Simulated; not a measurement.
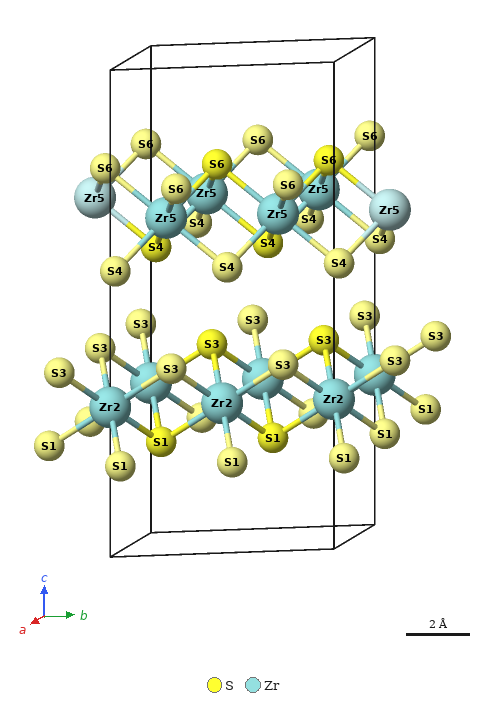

The input geometry (ball-and-stick view of the 1 × 2 repeat of the cell, with the vacuum cut short, seen slightly off an axis; neighbours outside the cell are drawn fainter; atoms are numbered from 1 in the order of the input).

## Single-point calculation of ZrS₂

ZrS₂ (slab, 6 atoms in the cell), computed with DFT, PBE, dispersion d3bj, plane waves, PAW, no spin polarisation.

The structure derives from an entry of the Crystallography Open Database. Figures and captions count atoms from 1; the log counts them from 0 in places.

Input file:
```yaml
crystal:
  lattice:
    - [3.6485682298, 0.0, 0.0]
    - [-1.8242841149, 3.1597527745, 0.0]
    - [0.0, 0.0, 23.3341567059]
  atoms:
    - { symbol: S, position: [0.6666666667, 0.3333333333, 0.1928503377] }
    - { symbol: Zr, position: [0.0, 0.0, 0.2553569538] }
    - { symbol: S, position: [0.3333333333, 0.6666666667, 0.31786357] }
    - { symbol: S, position: [0.3333333333, 1.1666666667, 0.4588585946] }
    - { symbol: Zr, position: [1.0, 1.5, 0.5213652108] }
    - { symbol: S, position: [0.6666666667, 0.8333333333, 0.5838718269] }
basis:
  ecutwfc: 420
kpoints:
  mp_grid: { grid: [9, 9, 1] }
hamiltonian:
  xc: pbe
  dispersion: d3bj
scf:
  occupations: { method: gaussian, width: 0.05 }
  mixing: { preconditioner: resta }
  algorithm: direct_min
output:
  forces: true
  eigenvalues: true
efield:
  axis: 3
  dipole_correction: true
  ramp_width: 0.04
```

Run as:
```bash
dft run input.yaml --threads 1 --pin off --max-ram 3072MiB --backend cpu --events-out ev --progress --plain --runs-dir out
```

Log:
```
Engine: dft, x86_64-unknown-linux-gnu
Pseudopotentials: kind: paw
Pseudopotential: S, paw, valence charge 6, recommended cutoff 420 eV (normal), S.paw
Pseudopotential: Zr, paw, valence charge 12, recommended cutoff 420 eV (normal), Zr.paw
Functional definition: PBE
  parameter kappa = 0.804
  parameter beta = 0.06672455060314922
  exchange = pbe_x(kappa = kappa, mu = beta*pi^2/3)
  correlation = pbe_c(beta = beta)
Crystal: 6 atoms, lattice volume = 269.010 Å³
Basis set: ecut = 420 eV, 5189 PW (Γ), exchange–correlation on 50×50×320 points (8 copies of the dense FFT grid, shifted against one another)
Bands: 30, of which v1, the nominal top of the filled ones, is band 24 counted from 1 (23 counted from 0)
Symmetry: 2 space group operations
k-points: 25 of 81 (time reversal used)
Non-local potential: S, projectors of the file, l = 0: 2, l = 1: 2, l = 2: 2
Non-local potential: Zr, projectors of the file, l = 0: 3, l = 1: 2, l = 2: 2, l = 3: 2
PAW form: soft (Blöchl's): semilocal exchange-correlation on the pseudo side does not see the compensation charge
PAW one-centre angular grid: S, 110 points (default); XC on 64 Gauss nodes
PAW one-centre angular grid: Zr, 590 points (default); XC on 64 Gauss nodes
Initial density: superposition of atomic densities (neutral atoms: chi_scale 0, normalization atom), corrected by the library's trained network
Initial wavefunctions: pseudopotential atomic-orbital guess
Functional: x = pbe(κ = 0.804, μ = 0.2195149727645171), c = pbe(β = 0.06672455060314922)
SCF iter   1: F=—  HF=-11986.980236 eV  |F-HF|=—  |Δ(HF+E_count)|=         —  Δρ=1.01e-3  dr2=6.49e-3  ethr=1.77e-3  p=-0.000 e·Å  D=-8.88e-6 V/Å  ΔV_dip=0.00 eV  dr2_dipole=6.43e-12  V_vac-E_F(+/−)=5.72/5.72 eV  ⟨swp⟩=5.0  Hψ=3254  notcnv=0
efield: sawtooth ramp at fractional position 0.8684 (placed from the atoms, in the widest stretch of the axis that holds none; the zero of the levels goes with the place), width 0.0400; the density the first Hamiltonian is built on has a dipole p = -0.000 e·Å; the dipole correction subtracts the counter field D = -8.88e-6 V/Å, which shifts the + side's vacuum level by +0.00 eV against the − side's; the planar-averaged density in the ramp window peaks in size at 5.2e-5 e/Å³
preconditioner: resta → Resta (q_TF=auto, 2.047 Å⁻¹)  ε∞=4.2, the Penn estimate 4.153326730343463  [insulator: Δε(μ)=1.047 eV  Ē_g=7.212 eV  σ=0.050 eV  W_gap=1.00  ℏωp=12.8 eV  vacuum switching on, ρ_ref=3.8e-3 e/Å³]
SCF iter   2: F=—  HF=-11986.982531 eV  |F-HF|=—  |Δ(HF+E_count)|=   2.29e-3  Δρ=6.87e-4  dr2=6.55e-3  ethr=1.35e-5  p=-0.000 e·Å  D=-1.70e-5 V/Å  ΔV_dip=0.00 eV  dr2_dipole=1.05e-9  V_vac-E_F(+/−)=5.92/5.92 eV  ⟨swp⟩=4.1  Hψ=2379  notcnv=0
iter 3 solved again at ethr=6.42e-7 eV; its pass at ethr=1.35e-5 eV (dr2=3.08e-4 eV) is discarded
SCF iter   3: F=—  HF=-11986.981468 eV  |F-HF|=—  |Δ(HF+E_count)|=   1.06e-3  Δρ=3.20e-4  dr2=5.44e-4  ethr=6.42e-7  p=0.000 e·Å  D=2.85e-5 V/Å  ΔV_dip=-0.00 eV  dr2_dipole=4.02e-8  V_vac-E_F(+/−)=5.84/5.84 eV  ⟨swp⟩=3.9  Hψ=3161  notcnv=0
eigensolver tolerance schedule calibrated: the retry pair's looser diagonalisation under-reported the residual by θ = 0.43 (0.33/decade); ethr = c·dr2/N_el runs at the constant in force after the calibration composes with the one it found (an armed cap, an earlier calibration), c = 9.3e-3
SCF iter   4: F=—  HF=-11986.981327 eV  |F-HF|=—  |Δ(HF+E_count)|=   1.41e-4  Δρ=7.35e-5  dr2=9.51e-5  ethr=1.06e-7  p=0.000 e·Å  D=1.61e-4 V/Å  ΔV_dip=-0.00 eV  dr2_dipole=1.59e-6  V_vac-E_F(+/−)=5.86/5.86 eV  ⟨swp⟩=4.1  Hψ=2216  notcnv=0
SCF iter   5: F=—  HF=-11986.981312 eV  |F-HF|=—  |Δ(HF+E_count)|=   1.48e-5  Δρ=2.90e-5  dr2=8.90e-6  ethr=1.85e-8  p=0.000 e·Å  D=1.27e-4 V/Å  ΔV_dip=-0.00 eV  dr2_dipole=8.34e-7  V_vac-E_F(+/−)=5.84/5.85 eV  ⟨swp⟩=4.0  Hψ=2039  notcnv=0
SCF iter   6: F=—  HF=-11986.981310 eV  |F-HF|=—  |Δ(HF+E_count)|=   1.88e-6  Δρ=9.60e-6  dr2=9.32e-7  ethr=1.73e-9  p=-0.000 e·Å  D=-5.70e-5 V/Å  ΔV_dip=0.00 eV  dr2_dipole=2.06e-7  V_vac-E_F(+/−)=5.85/5.85 eV  ⟨swp⟩=4.0  Hψ=1944  notcnv=0
SCF iter   7: F=-11986.981310 eV  HF=-11986.981310 eV  |F-HF|=3.48e-8  |Δ(HF+E_count)|=   1.67e-7  Δρ=1.78e-6  dr2=3.06e-8  ethr=1.81e-10  p=0.000 e·Å  D=1.52e-5 V/Å  ΔV_dip=-0.00 eV  dr2_dipole=7.70e-9  V_vac-E_F(+/−)=5.85/5.85 eV  ⟨swp⟩=3.4  Hψ=1771  notcnv=0
SCF 1 converged in 7 iterations: F = -11986.981310 eV  dr2 = 3.06e-8
  Residual-converged pass: ⟨swp⟩=3.5  Hψ=1810  notcnv=0  max |occ|·‖R‖ = 6.5e-6 eV (tolerance 6.7e-6 eV)  dr2=3.56e-8  dr2_onsite=3.50e-10  max |Δocc| = 3.7e-54
  greatest PAW one-centre occupation: 0.995 electrons in one spin orbital (limit 2), on the Zr atom at site 1 (counted from 0), in its partial waves of l = 0
SCF converged after 7 iterations
Stability not checked: this state was not tested for a lower state beside it, because a direct minimisation reached the state, and no test of it is asked (direct_minimisation; see scf.lower_state_search)
Free energy (F): -11986.981310 eV
Harris-Foulkes:  -11986.981310 eV  (|F-HF|=3.48e-8)
Internal energy: -11986.981310 eV  (E = F + TS)
E sigma→0 (E₀):  -11986.981310 eV
Fermi energy:    0.910997 eV
Dipole field:    D = -0.000097 V/Å  (p = -0.000144 e·Å, saw-weighted, corrected)
Work function:   Φ+ = 5.8502 eV   Φ− = 5.8480 eV
Levels:          The Fermi level and band energies are counted from a zero that moves with the ramp; work functions are not
--- Per-component energies (eV) ---
  E_band       = -646.198166
  E_kinetic    = 1093.516956
  E_local      = -20920.977242  (includes V_loc(G=0)·N_el)
  E_nonlocal   = 269.170945
  E_hartree    = 9912.165760
  E_xc         = -713.714936
  E_vxc        = -733.848533  (∫ρ·V_xc dr)
  E_paw        = -8307.668036  (= ΣΔE_a)
  E_vpaw       = -178.405424  (= ΣTr[D̂ρ^β])
  E_aug_tail   = 0.000054  (compensation charges beyond the density's cutoff)
  E_efield     = 0.000000  (sawtooth field / dipole correction)
  E_vefield    = 0.000000  (∫n·V_field dr)
  E_ewald      = 6682.240807
  E_disp       = -1.715618  (pairwise vdW)
  E_smearing   = -0.000000  (= −TS)
  E_closure    = -0.000000  (closes the sum)
  Σ components = -11986.981310   (vs F -11986.981310, Δ=0.00e0)
--- Forces (eV/Å), atoms counted from 1 ---
  atom   1  S      0.00080576     0.00046521     0.00763637
  atom   2  Zr    -0.00222363    -0.00128381     0.04671004
  atom   3  S      0.00141798     0.00081867     0.03884187
  atom   4  S      0.00141787     0.00081861    -0.03872177
  atom   5  Zr    -0.00222397    -0.00128401    -0.04687877
  atom   6  S      0.00080554     0.00046508    -0.00751310
  max |Σ_I F_I| component: 7.46e-5 eV/Å
--- Band table (eV; the first three rows and the last of 25) ---
  k-point 0: bands = ["-48.4983", "-48.4981", "-26.5661", "-26.5659", "-26.4088", "-26.4086", "-26.4085", "-26.4084", "-12.1417", "-12.0620", "-11.0033", "-10.8851", "-3.6455", "-3.2418", "-2.2796", "-2.2713", "-2.2634", "-2.2551", "-0.8474", "-0.1500", "0.3052", "0.3326", "0.3585", "0.3847", "2.0292", "2.0325", "2.0357", "2.0390", "2.8602", "3.0495"]
  k-point 1: bands = ["-48.4959", "-48.4957", "-26.5590", "-26.5588", "-26.4416", "-26.4415", "-26.4158", "-26.4156", "-12.0145", "-11.9361", "-11.0162", "-10.9075", "-3.4882", "-3.1020", "-2.5564", "-2.4638", "-2.1939", "-2.1937", "-0.5262", "-0.4568", "-0.3667", "0.0071", "0.0212", "0.0496", "2.1000", "2.1069", "2.4388", "2.4390", "3.0237", "3.2448"]
  k-point 2: bands = ["-48.4898", "-48.4897", "-26.5422", "-26.5420", "-26.5228", "-26.5226", "-26.4336", "-26.4335", "-11.6843", "-11.6118", "-11.0404", "-10.9568", "-3.1769", "-2.9173", "-2.7913", "-2.5857", "-2.0495", "-2.0494", "-1.6945", "-1.6589", "-0.4340", "-0.4330", "-0.1687", "0.0176", "1.8862", "1.9283", "3.0801", "3.0802", "3.4015", "3.6035"]
  k-point 24: bands = ["-48.4773", "-48.4771", "-26.6728", "-26.6727", "-26.5022", "-26.5021", "-26.4894", "-26.4892", "-11.2325", "-11.1680", "-10.7758", "-10.7081", "-3.8356", "-3.7395", "-2.6561", "-2.5834", "-2.1585", "-1.8979", "-1.8833", "-1.6757", "-1.1284", "-1.0319", "-0.9725", "-0.6959", "1.7977", "1.9027", "3.7162", "3.7631", "3.9591", "3.9732"]
```

Results in brief:

| quantity | value |
| --- | --- |
| outcome | converged |
| electrons treated | 48 |
| free energy | −11986.9813 eV |
| Fermi energy | 0.911 eV |
| gap on the k-point mesh | 1.05 eV |
| largest force (length of the vector) | 0.047 eV/Å |
| hardware | 1 thread of Intel Xeon @ 2.50GHz (Skylake/Cascade Lake), 64 GiB of memory available, shared host |
| wall time | 51 s |
| peak memory | 0.66 GiB |

Remarks:

Settings chosen away from the usual ones: scf.mixing.preconditioner set to resta; scf.algorithm set to direct_min.
